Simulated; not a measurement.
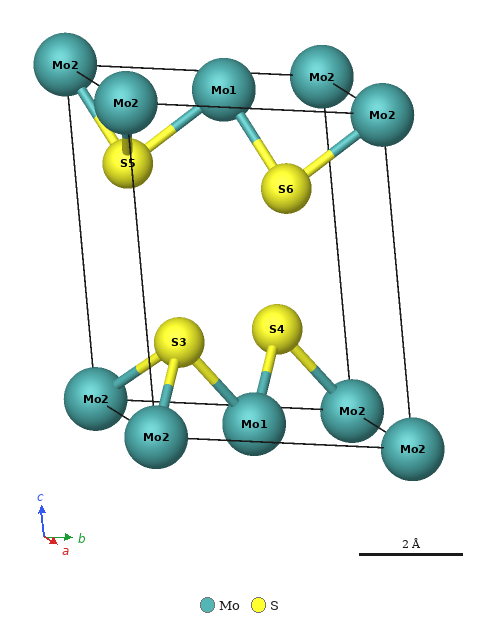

**Figure 1.** The structure as given in the input (ball-and-stick view of the cell of the calculation, seen slightly off an axis; atoms are numbered from 1 in the order of the input). An atom can appear more than once, as a periodic image. Near neighbours in the periodic cell (some may lie outside the picture): Mo has 6 S at 2.39 Å; S has 3 Mo at 2.39 Å.

## Single-point calculation of MoS2

- system: MoS2 (R3m, 6 atoms in the cell)
- method: DFT PBEsol, scalar-relativistic, plane waves, PAW, no spin polarisation

The structure derives from a Materials Project entry. It belongs to a series of runs on one base structure; here: band edges sought over the zone. Figures and captions count atoms from 1; the log counts them from 0 in places.

**Input file**
```yaml
crystal:
  lattice:
    - [1.5715348689, 2.7219782387, 0.0]
    - [-4.7146046066, 2.7219782388, 0.0]
    - [0.0, -1.8146521592, 6.2850596631]
  atoms:
    - { symbol: Mo, position: [0.4996524359, 0.4998841453, 0.9993048718] }
    - { symbol: Mo, position: [0.9996524359, 0.9998841453, 0.9993048718] }
    - { symbol: S, position: [0.623625736, 0.2078752453, 0.2472514719] }
    - { symbol: S, position: [0.123625736, 0.7078752453, 0.2472514719] }
    - { symbol: S, position: [0.3757233282, 0.1252411094, 0.7514466563] }
    - { symbol: S, position: [0.8757233282, 0.6252411094, 0.7514466563] }
basis:
  ecutwfc: 420
kpoints:
  mp_grid: { grid: [10, 6, 10] }
  band_path: { path: [VBM, CBM], npoints: 2 }
hamiltonian:
  xc: pbesol
scf:
  occupations: { method: gaussian, width: 0.02 }
output:
  forces: true
  stress: true
  eigenvalues: true
checkpoint:
  read: start.run
  write: ck
  compress: false
  write_wavefunctions: false
  write_every: 100000
```

Hardware: 1 thread of Arm Neoverse V1, 24 GiB of memory available, shared host.

Launched with:
```bash
dft run input.yaml --threads 1 --pin off --max-ram 2560MiB --backend cpu --events-out ev --progress --plain --runs-dir out
```

**Log**
```
Engine: dft, aarch64-unknown-linux-gnu
Pseudopotentials: kind: paw
Pseudopotential: Mo, paw, valence charge 14, recommended cutoff 420 eV (normal), Mo.paw
Pseudopotential: S, paw, valence charge 6, recommended cutoff 420 eV (normal), S.paw
Functional definition: PBEsol
  exchange = pbesol_x
  correlation = pbesol_c
Crystal: 6 atoms, lattice volume = 107.542 Å³
Basis set: ecut = 420 eV, 2091 PW (Γ), exchange–correlation on 48×80×90 points (8 copies of the dense FFT grid, shifted against one another)
Bands: 32, of which v1, the nominal top of the filled ones, is band 26 counted from 1 (25 counted from 0)
Symmetry: 4 space group operations
Space group: R3m (ITA 160), of the structure as read, at distance tolerance 4.8e-5 Å
k-points: 172 of 600 (time reversal used)
Non-local potential: Mo, projectors of the file, l = 0: 3, l = 1: 2, l = 2: 2, l = 3: 1
Non-local potential: S, projectors of the file, l = 0: 2, l = 1: 2, l = 2: 2
PAW form: soft (Blöchl's): semilocal exchange-correlation on the pseudo side does not see the compensation charge
PAW frozen core: Mo, regenerated for the run's functional, and the local potential with it (the file was generated under x = pbe(κ = 0.804, μ = 0.2195149727645171), c = pbe(β = 0.06672455060314922))
PAW frozen core: S, regenerated for the run's functional, and the local potential with it (the file was generated under x = pbe(κ = 0.804, μ = 0.2195149727645171), c = pbe(β = 0.06672455060314922))
PAW one-centre angular grid: Mo, 590 points (default); XC on 64 Gauss nodes
PAW one-centre angular grid: S, 110 points (default); XC on 64 Gauss nodes
Initial density: read from a saved state, or passed on in memory by an earlier SCF of this step, an earlier step, the calling program or the single point that the run made first
Initial wavefunctions: pseudopotential atomic-orbital guess
Functional: x = pbesol(κ = 0.804, μ = 0.12345679012345678), c = pbesol(β = 0.046)
iter 1 solved again at ethr=1.44e-7 eV; its pass at ethr=3.10e-3 eV (dr2=7.47e-5 eV) is discarded
SCF iter   1: F=—  HF=-13340.335953 eV  |F-HF|=—  |Δ(HF+E_count)|=         —  Δρ=7.08e-7  dr2=1.20e-9  ethr=1.44e-7  ⟨swp⟩=4.0  Hψ=41698  notcnv=0
eigensolver tolerance schedule: the retry pair's looser diagonalisation over-reported the residual by 62303.33 of it (diagonalisation noise at an unbounded share of the residual, at the tolerance the schedule requests for it); recorded, not acted on — ethr = c·dr2/N_el stays at c = 1.0e-1
preconditioner: auto → Resta (q_TF=auto, 2.417 Å⁻¹)  ε∞=8.5  [insulator: Δε(μ)=1.010 eV  Ē_g=7.836 eV  σ=0.020 eV  W_gap=1.00  n_scr=28 (ndim 8)  ℏωp=21.5 eV  f_vac=0.019  D(μ)=0.00/eV (n_scr^D=0)  ε∞_Penn≈8.5]
SCF iter   2: F=-13340.335953 eV  HF=-13340.335953 eV  |F-HF|=1.71e-10  |Δ(HF+E_count)|=   6.50e-8  Δρ=3.24e-7  dr2=2.27e-10  ethr=2.30e-12  ⟨swp⟩=7.0  Hψ=23500  notcnv=0
SCF 1 converged in 2 iterations: F = -13340.335953 eV  dr2 = 2.27e-10
  greatest PAW one-centre occupation: 0.999 electrons in one spin orbital (limit 2), on the Mo atom at site 1 (counted from 0), in its partial waves of l = 0
NSCF: frozen V_eff on 68 k-points
NSCF: frozen V_eff on 68 k-points
NSCF: frozen V_eff on 68 k-points
NSCF: frozen V_eff on 60 k-points
NSCF: frozen V_eff on 46 k-points
NSCF: frozen V_eff on 17 k-points
NSCF: frozen V_eff on 33 k-points
NSCF: frozen V_eff on 15 k-points
NSCF: frozen V_eff on 28 k-points
NSCF: frozen V_eff on 10 k-points
NSCF: frozen V_eff on 28 k-points
NSCF: frozen V_eff on 10 k-points
NSCF: frozen V_eff on 28 k-points
NSCF: frozen V_eff on 14 k-points
NSCF: frozen V_eff on 6 k-points
NSCF: frozen V_eff on 4 k-points
NSCF: frozen V_eff on 3 k-points
SCF converged after 2 iterations
Free energy (F): -13340.335953 eV
Harris-Foulkes:  -13340.335953 eV  (|F-HF|=1.71e-10)
Internal energy: -13340.335953 eV  (E = F + TS)
E sigma→0 (E₀):  -13340.335953 eV
Fermi energy:    11.173141 eV
--- Per-component energies (eV) ---
  E_band       = -320.921695
  E_kinetic    = 1313.320336
  E_local      = -4121.180019  (includes V_loc(G=0)·N_el)
  E_nonlocal   = 402.885544
  E_hartree    = 1601.538952
  E_xc         = -751.648065
  E_vxc        = -809.539693  (∫ρ·V_xc dr)
  E_paw        = -8623.834739  (= ΣΔE_a)
  E_vpaw       = -309.485056  (= ΣTr[D̂ρ^β])
  E_aug_tail   = 0.000061  (compensation charges beyond the density's cutoff)
  E_ewald      = -3162.084418
  E_core_change = 0.666396  (= ΣΔE_core)
  E_smearing   = -0.000000  (= −TS)
  E_closure    = -0.000000  (closes the sum)
  Σ components = -13340.335953   (vs F -13340.335953, Δ=0.00e0)
--- Forces (eV/Å), atoms counted from 1 ---
  atom   1  Mo    -0.00000427     0.00000247     0.00008314
  atom   2  Mo    -0.00000427     0.00000247     0.00008314
  atom   3  S     -0.00000405     0.00000234     0.00081065
  atom   4  S     -0.00000405     0.00000234     0.00081065
  atom   5  S      0.00000846    -0.00000489    -0.00089380
  atom   6  S      0.00000846    -0.00000489    -0.00089380
  max |Σ_I F_I| component: 2.77e-7 eV/Å
--- Stress (GPa, compression-positive) ---
        0.003447      -0.000638       0.000021
       -0.000638       0.002710      -0.000012
        0.000021      -0.000012       0.006251
  P = ⅓ Tr σ = 0.0041 GPa (0.041 kbar)
--- Band table (eV; the first three rows and the last of 172) ---
  k-point 0: bands = ["-50.6501", "-50.6051", "-25.0224", "-24.8571", "-24.7688", "-24.6918", "-24.5927", "-24.5927", "-4.2883", "-2.6492", "-2.2014", "-1.9813", "3.8206", "4.0237", "5.1527", "5.7500", "6.8183", "7.4337", "7.4337", "8.3672", "8.5737", "8.5737", "9.2302", "9.2934", "9.3446", "9.5145", "12.4656", "12.8594", "12.8936", "12.8936", "13.2615", "13.2615"]
  k-point 1: bands = ["-50.6501", "-50.6051", "-25.0224", "-24.8571", "-24.7688", "-24.6918", "-24.5927", "-24.5927", "-4.2720", "-2.6799", "-2.1969", "-1.9868", "3.8872", "4.0338", "5.1360", "5.7746", "6.8235", "7.4326", "7.4326", "8.3149", "8.5757", "8.5757", "8.9039", "9.2159", "9.3156", "9.8841", "12.4616", "12.8794", "12.8994", "12.8994", "13.2528", "13.2528"]
  k-point 2: bands = ["-50.6501", "-50.6051", "-25.0224", "-24.8571", "-24.7688", "-24.6918", "-24.5927", "-24.5927", "-4.2268", "-2.7623", "-2.1837", "-2.0024", "4.0610", "4.0728", "5.0954", "5.8380", "6.8373", "7.4300", "7.4300", "8.1847", "8.3582", "8.5810", "8.5810", "9.1786", "9.3656", "10.2320", "12.4519", "12.9153", "12.9153", "12.9260", "13.2293", "13.2293"]
  k-point 171: bands = ["-50.6051", "-50.6051", "-25.0224", "-25.0224", "-24.7688", "-24.7688", "-24.6918", "-24.6918", "-2.1837", "-2.1637", "-2.0255", "-2.0024", "4.0610", "4.0955", "5.0489", "5.0954", "5.8380", "5.9172", "6.8373", "6.8548", "8.0307", "8.1847", "9.1326", "9.1786", "9.3656", "9.4168", "12.4409", "12.4519", "12.9260", "12.9692", "13.9016", "14.0401"]
```

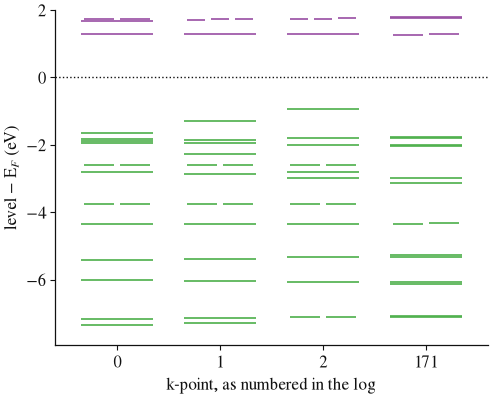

**Figure 2.** Kohn–Sham levels near the Fermi level (dotted) at the few k-points that the log prints; levels within 0.02 eV of each other stand side by side. Among these points the highest filled and lowest empty levels are 2.21 eV apart; the gap on the full mesh, 1.01 eV, has an edge at a point that isn't printed.

**Results in brief**

- outcome: converged
- space group (tolerance 0.01 Å): R3m (160)
- electrons treated: 52
- free energy: −13340.3360 eV
- Fermi energy: 11.173 eV
- gap on the k-point mesh: 1.01 eV
- gap on the band path: 0.99 eV
- pressure: 0.00 GPa
- largest force (length of the vector): 0.001 eV/Å
- wall time: 2.1 min
- peak memory: 0.64 GiB
